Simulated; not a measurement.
# ScRu2: one candidate of a structure search

Where does this trial cell of ScRu2 go when cell and atoms are let free?

Method: DFT PBE, scalar-relativistic, plane waves, PAW.

### 1 The structure to begin with

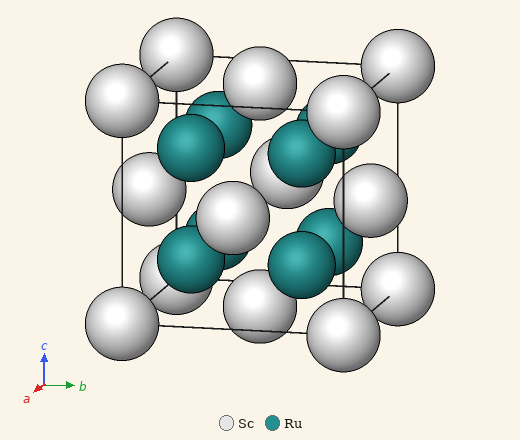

The starting structure, seen slightly off an axis (scandium white, ruthenium teal). Atoms on the faces are drawn again on the opposite ones. The cell drawn here is the conventional one.

Structure file:

```
CELL_PARAMETERS angstrom
0.00000 2.63490 2.63490
2.63490 0.00000 2.63490
2.63490 2.63490 0.00000
ATOMIC_POSITIONS crystal
Sc 0.00000 0.00000 0.00000
Ru 0.75000 0.75000 0.75000
Ru 0.25000 0.25000 0.25000
```

The cell is invented: species swapped into a database cell of VH2 (Fm-3m, No. 225), with Sc on the V sites and Ru on the H sites. The dimensions are guesses.

### 2 A first look at the guess

input.yaml reads:

```yaml
crystal:
  lattice:
    - [0.0, 2.6348952, 2.6348952]
    - [2.6348952, 0.0, 2.6348952]
    - [2.6348952, 2.6348952, 0.0]
  atoms:
    - { symbol: Sc, position: [0.0, 0.0, 0.0] }
    - { symbol: Ru, position: [0.75, 0.75, 0.75] }
    - { symbol: Ru, position: [0.25, 0.25, 0.25] }
basis:
  ecutwfc: 420
kpoints:
  mp_grid: { grid: [6, 6, 6] }
hamiltonian:
  xc: pbe
scf:
  occupations: { method: gaussian, width: 0.1 }
  lower_state_search: "off"
output:
  forces: true
  stress: true
  eigenvalues: true
```

Started as:

```
dft run input.yaml --threads 1 --pin off --max-ram 2560MiB --backend cpu --events-out ev --progress --plain --runs-dir out
```

Standard output:

```text
[... 31 lines left out ...]
SCF 1 converged in 6 iterations: F = -13886.808350 eV  dr2 = 5.87e-9
SCF converged after 6 iterations
Free energy (F): -13886.808350 eV
Harris-Foulkes:  -13886.808350 eV  (|F-HF|=8.48e-9)
Internal energy: -13886.788973 eV  (E = F + TS)
E sigma→0 (E₀):  -13886.798662 eV
Entropy (-TS):   -0.019377 eV (-6.459 meV/atom)
Fermi energy:    23.758227 eV
--- Per-component energies (eV) ---
  E_band       = -76.789382
  E_kinetic    = 1342.120016
  E_local      = -3259.956545  (includes V_loc(G=0)·N_el)
  E_nonlocal   = 789.751503
  E_hartree    = 1125.931184
  E_xc         = -497.698677
  E_vxc        = -624.303580  (∫ρ·V_xc dr)
  E_paw        = -7888.178784  (= ΣΔE_a)
  E_vpaw       = -576.259671  (= ΣTr[D̂ρ^β])
  E_aug_tail   = -0.000393  (compensation charges beyond the density's cutoff)
  E_ewald      = -5498.757278
  E_smearing   = -0.019377  (= −TS)
  E_closure    = -0.000000  (closes the sum)
  Σ components = -13886.808350   (vs F -13886.808350, Δ=0.00e0)
--- Forces (eV/Å), atoms counted from 1 ---
  atom   1  Sc    -0.00000000     0.00000000    -0.00000000
  atom   2  Ru     0.00000000    -0.00000000    -0.00000000
  atom   3  Ru     0.00000000    -0.00000000    -0.00000000
  max |Σ_I F_I| component: 1.11e-16 eV/Å
--- Stress (GPa, compression-positive) ---
      108.819330       0.000000      -0.000000
       -0.000000     108.819330       0.000000
       -0.000000       0.000000     108.819330
  P = ⅓ Tr σ = 108.8193 GPa (1088.193 kbar)
--- Band table (eV; the first three rows and the last of 16) ---
  k-point 0: bands = ["-48.3750", "-48.1242", "-23.3962", "-18.7298", "-18.7298", "-18.7298", "-18.1884", "-18.1884", "-18.1884", "-2.5228", "-2.5228", "-2.5228", "17.5456", "17.7434", "17.7434", "20.5634", "20.5634", "20.5634", "23.2746", "23.2746", "23.2746", "26.7764", "26.7764", "27.6516", "27.6516", "27.6516"]
  k-point 1: bands = ["-48.3572", "-48.1402", "-23.4448", "-18.7078", "-18.6987", "-18.6987", "-18.2294", "-18.2294", "-18.1625", "-2.5080", "-2.4968", "-2.4968", "18.1022", "18.1022", "18.1618", "20.1796", "20.6640", "20.6640", "23.1009", "23.1009", "23.9140", "25.3469", "25.3469", "26.1478", "28.6744", "28.6744"]
  k-point 2: bands = ["-48.3095", "-48.1844", "-23.5421", "-18.6110", "-18.6110", "-18.6037", "-18.3372", "-18.3372", "-18.1737", "-2.4703", "-2.4444", "-2.4444", "19.1109", "19.1109", "19.2198", "20.5860", "20.8095", "20.8095", "22.6963", "22.6963", "23.2397", "23.5552", "23.5552", "24.9528", "28.9252", "28.9252"]
  k-point 15: bands = ["-48.2649", "-48.2238", "-23.6672", "-18.9164", "-18.6898", "-18.5386", "-18.2964", "-18.0753", "-18.0373", "-2.5212", "-2.3772", "-2.3126", "18.3519", "18.9359", "19.2500", "20.8025", "21.0542", "21.4989", "22.0752", "22.4001", "24.0767", "24.2588", "25.2496", "27.0773", "28.5846", "29.4655"]
```

Wall time 1.2 s (1 thread of Arm Neoverse V1, shared host); peak memory 0.29 GiB.

Read-out: pressure 108.8 GPa, largest force 0.00 eV/Å, gap on this mesh none (metal). A guess like this is first relaxed loosely on the coarse mesh.

### 3 Coarse relaxation

input.yaml: that of step 2 with these lines changed.

```diff
@@ -22 +22,6 @@
   eigenvalues: true
+relax:
+  adjacent_minimum: "off"
+  f_tol: 0.04
+  max_steps: 70
+  cell: { stress_tol: 0.4 }
```

Started as:

```
dft run input.yaml --threads 1 --pin off --max-ram 2560MiB --backend cpu --events-out ev --progress --plain --runs-dir out
```

Standard output:

```text
Warning: RAYON_NUM_THREADS=1 ignored (pool sized by the plan → 1); use --threads N
Engine: dft, aarch64-unknown-linux-gnu
Pseudopotentials: kind: paw
Pseudopotential: Sc, paw, valence charge 11, recommended cutoff 420 eV (normal), Sc.paw
Pseudopotential: Ru, paw, valence charge 16, recommended cutoff 420 eV (normal), Ru.paw
Functional definition: PBE
  parameter kappa = 0.804
  parameter beta = 0.06672455060314922
  exchange = pbe_x(kappa = kappa, mu = beta*pi^2/3)
  correlation = pbe_c(beta = beta)
Crystal: 3 atoms, lattice volume = 36.586 Å³
Basis set: ecut = 420 eV, 725 PW (Γ), exchange–correlation on 50×50×50 points (8 copies of the dense FFT grid, shifted against one another)
Bands: 26, of which v1, the nominal top of the filled ones, is band 22 counted from 1 (21 counted from 0)
Symmetry: 48 space group operations
Space group: Fm-3m (ITA 225), of the structure as read, at distance tolerance 3.3e-5 Å
k-points: 16 of 216
Non-local potential: Sc, projectors of the file, l = 0: 3, l = 1: 2, l = 2: 3, l = 3: 1
Non-local potential: Ru, projectors of the file, l = 0: 3, l = 1: 2, l = 2: 2, l = 3: 1
PAW form: soft (Blöchl's): semilocal exchange-correlation on the pseudo side does not see the compensation charge
PAW one-centre angular grid: Sc, 590 points (default); XC on 64 Gauss nodes
PAW one-centre angular grid: Ru, 590 points (default); XC on 64 Gauss nodes
Initial density: superposition of atomic densities (neutral atoms: chi_scale 0, normalization atom), corrected by the library's trained network
Initial wavefunctions: pseudopotential atomic-orbital guess
Functional: x = pbe(κ = 0.804, μ = 0.2195149727645171), c = pbe(β = 0.06672455060314922)
SCF iter   1: F=—  HF=-13886.817554 eV  |F-HF|=—  |Δ(HF+E_count)|=         —  Δρ=8.99e-3  dr2=3.18e-2  ethr=1.77e-3  ⟨swp⟩=5.8  Hψ=1687  notcnv=0
preconditioner: auto → none  [insulator: Δε(μ)=0.163 eV  Ē_g=11.379 eV  σ=0.100 eV  W_gap=0.55  n_scr=14 (ndim 8)  ℏωp=30.7 eV  f_vac=0.000  D(μ)=3.82/eV (n_scr^D=58)  ε∞_Penn≈8.3]
SCF iter   2: F=—  HF=-13886.810307 eV  |F-HF|=—  |Δ(HF+E_count)|=   7.25e-3  Δρ=2.67e-3  dr2=1.93e-3  ethr=7.39e-5  ⟨swp⟩=1.7  Hψ=662  notcnv=0
SCF iter   3: F=—  HF=-13886.808392 eV  |F-HF|=—  |Δ(HF+E_count)|=   1.92e-3  Δρ=6.28e-4  dr2=5.17e-5  ethr=4.49e-6  ⟨swp⟩=2.0  Hψ=739  notcnv=0
SCF iter   4: F=—  HF=-13886.808348 eV  |F-HF|=—  |Δ(HF+E_count)|=   4.37e-5  Δρ=1.79e-4  dr2=5.12e-6  ethr=1.20e-7  ⟨swp⟩=2.0  Hψ=752  notcnv=0
SCF iter   5: F=—  HF=-13886.808350 eV  |F-HF|=—  |Δ(HF+E_count)|=   2.30e-6  Δρ=2.36e-5  dr2=1.06e-7  ethr=1.19e-8  ⟨swp⟩=2.0  Hψ=727  notcnv=0
SCF iter   6: F=-13886.808350 eV  HF=-13886.808350 eV  |F-HF|=8.47e-9  |Δ(HF+E_count)|=   2.17e-8  Δρ=4.95e-6  dr2=5.86e-9  ethr=2.33e-10  ⟨swp⟩=6.8  Hψ=1660  notcnv=0
SCF 1 converged in 6 iterations: F = -13886.808350 eV  dr2 = 5.86e-9
relax step   1: F+E_penalty+E_count = -13886.80835025 eV  Δ(F+E_penalty+E_count) = +0.000e0 eV  max|allowed force component| = 6.785e-17 eV/Å  Δτ_max = 0.0000 Å  P = +108.819 GPa  Ω = 36.586 Å³  (6 SCF iters, dr2 threshold 1.00e-7 eV, accepted)
Crystal: 3 atoms, lattice volume = 42.202 Å³
Basis set: ecut = 420 eV, 869 PW (Γ), exchange–correlation on 50×50×50 points (8 copies of the dense FFT grid, shifted against one another)
Initial density: handed on by an earlier stage of this run
Initial wavefunctions: those handed on with the density
iter 1 solved again at ethr=1.04e-3 eV; its pass at ethr=3.10e-3 eV (dr2=4.47e-1 eV) is discarded
SCF iter   1: F=—  HF=-13889.578676 eV  |F-HF|=—  |Δ(HF+E_count)|=         —  Δρ=2.48e-2  dr2=4.49e-1  ethr=1.04e-3  ⟨swp⟩=1.0  Hψ=2387  notcnv=0
preconditioner: auto → Kerker (q_TF=auto, 2.737 Å⁻¹)  [metal: Δε(μ)=0.055 eV  Ē_g=10.637 eV  σ=0.100 eV  W_gap=0.30  n_scr=14 (ndim 8)  ℏωp=28.6 eV  f_vac=0.002  D(μ)=3.80/eV (n_scr^D=58)]
SCF iter   2: F=—  HF=-13889.518440 eV  |F-HF|=—  |Δ(HF+E_count)|=   6.02e-2  Δρ=1.22e-2  dr2=1.21e-1  ethr=1.04e-3  ⟨swp⟩=2.0  Hψ=512  notcnv=0
SCF iter   3: F=—  HF=-13889.491629 eV  |F-HF|=—  |Δ(HF+E_count)|=   2.68e-2  Δρ=2.49e-3  dr2=3.81e-3  ethr=2.81e-4  ⟨swp⟩=2.0  Hψ=634  notcnv=0
SCF iter   4: F=—  HF=-13889.490916 eV  |F-HF|=—  |Δ(HF+E_count)|=   7.13e-4  Δρ=6.73e-4  dr2=2.86e-4  ethr=8.87e-6  ⟨swp⟩=2.1  Hψ=631  notcnv=0
SCF iter   5: F=—  HF=-13889.490970 eV  |F-HF|=—  |Δ(HF+E_count)|=   5.42e-5  Δρ=1.95e-4  dr2=2.08e-5  ethr=6.64e-7  ⟨swp⟩=2.0  Hψ=541  notcnv=0
SCF iter   6: F=—  HF=-13889.490975 eV  |F-HF|=—  |Δ(HF+E_count)|=   4.34e-6  Δρ=6.47e-5  dr2=2.08e-6  ethr=4.83e-8  ⟨swp⟩=2.0  Hψ=550  notcnv=0
SCF iter   7: F=-13889.490975 eV  HF=-13889.490975 eV  |F-HF|=5.57e-8  |Δ(HF+E_count)|=   1.26e-7  Δρ=1.63e-5  dr2=1.02e-7  ethr=6.98e-10  ⟨swp⟩=6.2  Hψ=1803  notcnv=0
SCF 2 converged in 7 iterations: F = -13889.490975 eV  dr2 = 1.02e-7
relax step   2: F+E_penalty+E_count = -13889.49097469 eV  Δ(F+E_penalty+E_count) = -2.683e0 eV  max|allowed force component| = 2.467e-16 eV/Å  Δτ_max = 0.0000 Å  P = +50.658 GPa  Ω = 42.202 Å³  energy of the carried Pulay correction = -3.302e-3 eV  (7 SCF iters, dr2 threshold 3.00e-7 eV, accepted)
Crystal: 3 atoms, lattice volume = 48.365 Å³
Basis set: ecut = 420 eV, 941 PW (Γ), exchange–correlation on 50×50×50 points (8 copies of the dense FFT grid, shifted against one another)
iter 1 solved again at ethr=1.27e-3 eV; its pass at ethr=3.10e-3 eV (dr2=5.45e-1 eV) is discarded
SCF iter   1: F=—  HF=-13890.802435 eV  |F-HF|=—  |Δ(HF+E_count)|=         —  Δρ=2.51e-2  dr2=5.46e-1  ethr=1.27e-3  ⟨swp⟩=1.0  Hψ=2179  notcnv=0
preconditioner: auto → Kerker (q_TF=auto, 2.675 Å⁻¹)  [metal: Δε(μ)=0.043 eV  Ē_g=10.055 eV  σ=0.100 eV  W_gap=0.23  n_scr=14 (ndim 8)  ℏωp=26.7 eV  f_vac=0.006  D(μ)=4.66/eV (n_scr^D=58)]
SCF iter   2: F=—  HF=-13890.730294 eV  |F-HF|=—  |Δ(HF+E_count)|=   7.21e-2  Δρ=1.18e-2  dr2=1.35e-1  ethr=1.27e-3  ⟨swp⟩=2.0  Hψ=508  notcnv=0
preconditioner: auto → none  [insulator: Δε(μ)=0.158 eV  Ē_g=10.076 eV  σ=0.100 eV  W_gap=0.56  n_scr=14 (ndim 8)  ℏωp=26.7 eV  f_vac=0.006  D(μ)=4.78/eV (n_scr^D=58)  ε∞_Penn≈8.0]
SCF iter   3: F=—  HF=-13890.705565 eV  |F-HF|=—  |Δ(HF+E_count)|=   2.47e-2  Δρ=2.01e-3  dr2=1.62e-3  ethr=3.13e-4  ⟨swp⟩=2.0  Hψ=638  notcnv=0
SCF iter   4: F=—  HF=-13890.705276 eV  |F-HF|=—  |Δ(HF+E_count)|=   2.89e-4  Δρ=6.64e-4  dr2=1.70e-4  ethr=3.77e-6  ⟨swp⟩=2.0  Hψ=747  notcnv=0
SCF iter   5: F=—  HF=-13890.705262 eV  |F-HF|=—  |Δ(HF+E_count)|=   1.39e-5  Δρ=1.00e-4  dr2=2.32e-6  ethr=3.95e-7  ⟨swp⟩=2.1  Hψ=574  notcnv=0
SCF iter   6: F=-13890.705265 eV  HF=-13890.705265 eV  |F-HF|=1.36e-7  |Δ(HF+E_count)|=   2.80e-6  Δρ=1.50e-5  dr2=1.69e-7  ethr=6.98e-10  ⟨swp⟩=5.9  Hψ=1856  notcnv=0
SCF 3 converged in 6 iterations: F = -13890.705265 eV  dr2 = 1.69e-7
relax step   3: F+E_penalty+E_count = -13890.70526515 eV  Δ(F+E_penalty+E_count) = -1.214e0 eV  max|allowed force component| = 2.405e-16 eV/Å  Δτ_max = 0.0000 Å  P = +15.946 GPa  Ω = 48.365 Å³  energy of the carried Pulay correction = -6.428e-3 eV  (6 SCF iters, dr2 threshold 3.00e-7 eV, accepted)
[... 12 lines left out ...]
relax step   4: F+E_penalty+E_count = -13890.90419206 eV  Δ(F+E_penalty+E_count) = -1.989e-1 eV  max|allowed force component| = 1.419e-16 eV/Å  Δτ_max = 0.0000 Å  P = +3.120 GPa  Ω = 51.836 Å³  energy of the carried Pulay correction = -8.000e-3 eV  (7 SCF iters, dr2 threshold 3.00e-7 eV, accepted)
[... 10 lines left out ...]
relax step   5: F+E_penalty+E_count = -13890.91328597 eV  Δ(F+E_penalty+E_count) = -9.094e-3 eV  max|allowed force component| = 1.049e-16 eV/Å  Δτ_max = 0.0000 Å  P = +0.212 GPa  Ω = 52.756 Å³  energy of the carried Pulay correction = -8.397e-3 eV  (6 SCF iters, dr2 threshold 3.00e-7 eV, accepted)
[... 11 lines left out ...]
relax step   6: F+E_penalty+E_count = -13890.98587777 eV  Δ(F+E_penalty+E_count) = -7.259e-2 eV  max|allowed force component| = 7.401e-17 eV/Å  Δτ_max = 0.0000 Å  P = +2.993 GPa  Ω = 52.756 Å³  stress off target by 2.99e0 GPa  SCF on the basis re-selected at this cell (its energy is not comparable with the rows above)  (6 SCF iters)
[... 12 lines left out ...]
relax step   7: F+E_penalty+E_count = -13890.99658230 eV  Δ(F+E_penalty+E_count) = -1.070e-2 eV  max|allowed force component| = 1.789e-16 eV/Å  Δτ_max = 0.0000 Å  P = +0.626 GPa  Ω = 53.744 Å³  energy of the carried Pulay correction = -3.318e-4 eV  (6 SCF iters, dr2 threshold 3.00e-7 eV, accepted)
[... 11 lines left out ...]
relax step   8: F+E_penalty+E_count = -13890.99702457 eV  Δ(F+E_penalty+E_count) = -4.423e-4 eV  max|allowed force component| = 1.665e-16 eV/Å  Δτ_max = 0.0000 Å  P = +0.036 GPa  Ω = 54.006 Å³  energy of the carried Pulay correction = -4.295e-4 eV  (6 SCF iters, dr2 threshold 3.00e-7 eV, accepted)
iter 1 solved again at ethr=9.45e-8 eV; its pass at ethr=3.10e-3 eV (dr2=4.06e-5 eV) is discarded
SCF iter   1: F=—  HF=-13890.997356 eV  |F-HF|=—  |Δ(HF+E_count)|=         —  Δρ=7.45e-5  dr2=2.76e-7  ethr=9.45e-8  ⟨swp⟩=3.2  Hψ=2697  notcnv=0
preconditioner: auto → Kerker (q_TF=auto, 2.627 Å⁻¹)  [metal: Δε(μ)=0.060 eV  Ē_g=3.789 eV  σ=0.100 eV  W_gap=0.33  n_scr=14 (ndim 8)  ℏωp=22.0 eV  f_vac=0.005  D(μ)=5.36/eV (n_scr^D=64)]
SCF iter   2: F=—  HF=-13890.997374 eV  |F-HF|=—  |Δ(HF+E_count)|=   1.77e-5  Δρ=3.86e-5  dr2=7.04e-8  ethr=6.42e-10  ⟨swp⟩=2.4  Hψ=731  notcnv=0
iter 3 did not close the SCF: its close was put off for the readings that it lacked (scf_convergence_deferred on its scf_iter line)
SCF iter   3: F=-13890.997376 eV  HF=-13890.997376 eV  |F-HF|=3.58e-9  |Δ(HF+E_count)|=   2.45e-6  Δρ=2.51e-6  dr2=1.42e-9  ethr=1.64e-10  ⟨swp⟩=2.9  Hψ=752  notcnv=0
iter 4 did not close the SCF: its close was put off for the readings that it lacked (scf_convergence_deferred on its scf_iter line)
SCF iter   4: F=-13890.997376 eV  HF=-13890.997376 eV  |F-HF|=9.64e-11  |Δ(HF+E_count)|=   4.09e-9  Δρ=4.92e-7  dr2=1.82e-10  ethr=3.31e-12  ⟨swp⟩=2.1  Hψ=538  notcnv=0
iter 5 did not close the SCF: its close was put off for the readings that it lacked (scf_convergence_deferred on its scf_iter line)
SCF iter   5: F=-13890.997376 eV  HF=-13890.997376 eV  |F-HF|=0.00e0  |Δ(HF+E_count)|=  1.26e-10  Δρ=1.92e-7  dr2=4.22e-11  ethr=1.00e-12  ⟨swp⟩=1.1  Hψ=417  notcnv=0
SCF iter   6: F=-13890.997376 eV  HF=-13890.997376 eV  |F-HF|=5.46e-12  |Δ(HF+E_count)|=  9.09e-12  Δρ=5.41e-8  dr2=3.04e-12  ethr=1.00e-12  ⟨swp⟩=2.0  Hψ=1182  notcnv=0
SCF 9 converged in 6 iterations: F = -13890.997376 eV  dr2 = 3.04e-12
relax step   9: F+E_penalty+E_count = -13890.99737599 eV  Δ(F+E_penalty+E_count) = -3.514e-4 eV  max|allowed force component| = 1.419e-16 eV/Å  Δτ_max = 0.0000 Å  P = +0.015 GPa  Ω = 54.006 Å³  stress off target by 1.54e-2 GPa  SCF on the basis re-selected at this cell (its energy is not comparable with the rows above)  (6 SCF iters)
basis re-selected at this cell: Δ(F+E_penalty+E_count) = -3.514e-4 eV, ΔP = -0.021 GPa vs the last step (what re-selecting the basis moved, of the pressure what is left beyond the Pulay correction that the steps carried, after the strain that the cell walked since its last selection, with what the two solves' SCF thresholds leave and, on support functions, any second-order correction that the steps lacked; it is no measure of the basis error at this ecutwfc). This SCF's stress stands 1.54e-2 GPa from its target on what of the cell is left free (relax.cell.stress_tol is 4.00e-1 GPa) and its largest allowed force component is 1.42e-16 eV/Å (relax.f_tol is 4.00e-2 eV/Å): within both
SCF converged after 6 iterations
Free energy (F): -13890.997376 eV
Harris-Foulkes:  -13890.997376 eV  (|F-HF|=5.46e-12)
Internal energy: -13890.970599 eV  (E = F + TS)
E sigma→0 (E₀):  -13890.983988 eV
Entropy (-TS):   -0.026777 eV (-8.926 meV/atom)
Fermi energy:    14.752059 eV
--- Per-component energies (eV) ---
  E_band       = -437.727075
  E_kinetic    = 1299.114027
  E_local      = -4202.838664  (includes V_loc(G=0)·N_el)
  E_nonlocal   = 777.302135
  E_hartree    = 1430.464049
  E_xc         = -484.525572
  E_vxc        = -606.242530  (∫ρ·V_xc dr)
  E_paw        = -7881.116908  (= ΣΔE_a)
  E_vpaw       = -565.989867  (= ΣTr[D̂ρ^β])
  E_aug_tail   = -0.000331  (compensation charges beyond the density's cutoff)
  E_ewald      = -4829.369336
  E_smearing   = -0.026777  (= −TS)
  E_closure    = -0.000000  (closes the sum)
  Σ components = -13890.997376   (vs F -13890.997376, Δ=0.00e0)
--- Forces (eV/Å), atoms counted from 1 ---
  atom   1  Sc     0.00000000    -0.00000000     0.00000000
  atom   2  Ru    -0.00000000    -0.00000000     0.00000000
  atom   3  Ru     0.00000000     0.00000000    -0.00000000
  max |Σ_I F_I| component: 7.40e-17 eV/Å
--- Stress (GPa, compression-positive) ---
        0.015412       0.000000       0.000000
        0.000000       0.015412       0.000000
        0.000000       0.000000       0.015412
  P = ⅓ Tr σ = 0.0154 GPa (0.154 kbar)
--- Band table (eV; the first three rows and the last of 16) ---
  k-point 0: bands = ["-56.8993", "-56.8553", "-32.8930", "-26.9976", "-26.9976", "-26.9976", "-26.8492", "-26.8492", "-26.8492", "-11.6688", "-11.6688", "-11.6688", "9.5476", "11.4437", "11.4437", "12.6580", "12.6580", "12.6580", "14.6078", "14.6078", "14.6078", "16.5076", "16.5076", "17.5404", "17.5404", "17.5404"]
  k-point 1: bands = ["-56.8963", "-56.8582", "-32.8965", "-26.9898", "-26.9883", "-26.9883", "-26.8597", "-26.8597", "-26.8539", "-11.6713", "-11.6661", "-11.6661", "9.9830", "11.6535", "11.6535", "12.5336", "12.7805", "12.7805", "14.4476", "14.4476", "14.8206", "15.7876", "15.7876", "16.6061", "18.1592", "18.1592"]
  k-point 2: bands = ["-56.8881", "-56.8661", "-32.9035", "-26.9627", "-26.9624", "-26.9624", "-26.8879", "-26.8879", "-26.8748", "-11.6758", "-11.6608", "-11.6608", "11.1241", "12.2497", "12.2497", "12.5274", "13.0659", "13.0659", "14.0360", "14.0360", "14.6482", "14.7737", "14.7737", "15.2045", "18.6236", "18.6236"]
  k-point 15: bands = ["-56.8806", "-56.8733", "-32.9119", "-27.0330", "-27.0012", "-26.9766", "-26.8789", "-26.8254", "-26.8169", "-11.6843", "-11.6592", "-11.6471", "11.7847", "11.8568", "11.9866", "12.9011", "12.9639", "13.6587", "13.7443", "14.1193", "14.8321", "15.0619", "15.6452", "17.0585", "17.8495", "18.1577"]
--- Relaxed structure (7 steps of the walk, 7 accepted, 2 SCFs on fresh bases) ---
  F+E_penalty+E_count = -13890.99737599 eV   max|allowed force component| = 1.419e-16 eV/Å   (the final SCF, on the basis selected at the relaxed cell)
  cell:  # Å, volume = 54.0061 Å³
    - [-1.834333887517612e-33, 3.0001120538772925, 3.0001120538772925]
    - [3.0001120538772925, -9.617515155338431e-34, 3.0001120538772925]
    - [3.0001120538772925, 3.0001120538772925, -2.2101176192684618e-33]
  atoms:
    - { symbol: Sc, position: [-2.315253362416116e-34, 2.246728461582753e-34, 1.514527206381822e-34] }
    - { symbol: Ru, position: [0.7500000000000001, 0.7500000000000001, 0.7500000000000001] }
    - { symbol: Ru, position: [0.25, 0.25, 0.25] }
```

Wall time 12 s (1 thread of Arm Neoverse V1, shared host); peak memory 0.33 GiB.

Step by step:

| step | energy from step 1 (eV/cell) | largest force component (eV/Å) | pressure (GPa) | volume (Å³) |
| --- | --- | --- | --- | --- |
| 1 | 0.0000 | 0.0000 | 108.82 | 36.59 |
| 2 | -2.6826 | 0.0000 | 50.66 | 42.20 |
| 3 | -3.8969 | 0.0000 | 15.95 | 48.37 |
| 4 | -4.0958 | 0.0000 | 3.12 | 51.84 |
| 5 | -4.1049 | 0.0000 | 0.21 | 52.76 |
| 6 | -4.1775 | 0.0000 | 2.99 | 52.76 |
| 7 | -4.1882 | 0.0000 | 0.63 | 53.74 |
| 8 | -4.1887 | 0.0000 | 0.04 | 54.01 |
| 9 | -4.1890 | 0.0000 | 0.02 | 54.01 |

Step 1 is the start. Steps 6, 9 each repeat the geometry before them on a plane-wave basis chosen anew, so the energy can jump there without any move.

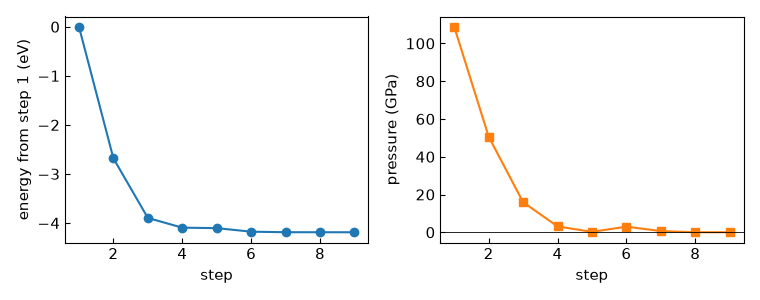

Energy and pressure along the relaxation.

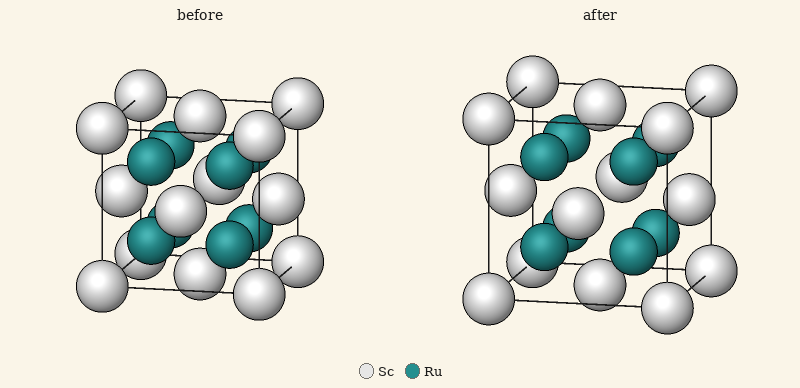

Before and after, at one scale.

Lengths and angles in the start's conventional setting:

|  | before | after | change |
| --- | --- | --- | --- |
| a (Å) | 5.270 | 6.000 | +13.9 % |
| b (Å) | 5.270 | 6.000 | +13.9 % |
| c (Å) | 5.270 | 6.000 | +13.9 % |
| volume (Å³/atom) | 12.20 | 18.00 | +47.6 % |
| shortest distance (Å) | 2.282 | 2.598 | +13.9 % |
| space group (0.01 Å) | Fm-3m | Fm-3m | same |

The run keeps the 48 symmetry operations of the start, so it could not have lowered the symmetry.

[end of part 1 of 2]
